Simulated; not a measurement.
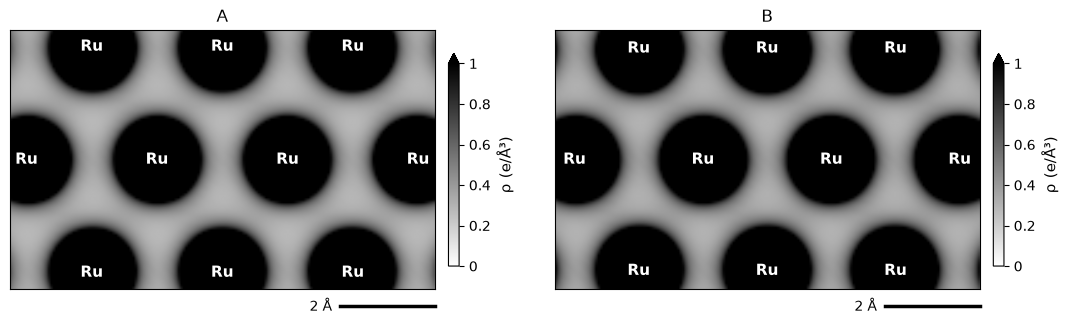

Ru. The valence charge density (pseudo) of two cells that differ in size, on the (001) plane of each (indices in the axes of the calculation cell), at one length scale and on one colour scale; one has 13.4 and the other 14.1 Å³ an atom.

Computed with DFT, PBE, PAW with the program's default frozen-core files, scalar-relativistic.

Core electrons are frozen (PAW), and the valence fields are smoothed inside the atomic spheres.

The larger cell:

```yaml
crystal:
  lattice:
    - [2.74141, 0.00000, 0.00000]
    - [-1.37070, 2.37413, 0.00000]
    - [0.00000, 0.00000, 4.33825]
  atoms:
    - { symbol: Ru, position: [0.33333, 0.66667, 0.25000] }
    - { symbol: Ru, position: [0.66667, 0.33333, 0.75000] }
```

The smaller cell: a = 2.697 Å, b = 2.697 Å, c = 4.268 Å, α = 90.00°, β = 90.00°, γ = 120.00°.

Q: Which is the denser cell? Describe the effect of the change.

A: Panel B is the smaller cell, by 5 % in volume. From the larger cell to the smaller, Ru–Ru goes from 2.74 to 2.70 Å, and the density at its midpoint from 0.36 to 0.39 e/Å³; the pressure goes from −7 to 8 GPa.

Run times: of two timed runs behind this (inputs of 2 atoms), the shorter took 4.4 s of wall time and the longer 4.5 s, on one thread of Arm Neoverse V2. Launch command: `dft run input.yaml --threads 1 --pin off --max-ram 3072MiB --backend cpu --events-out ev --progress --plain --runs-dir out`. The hosts were shared, and the program was a development build.
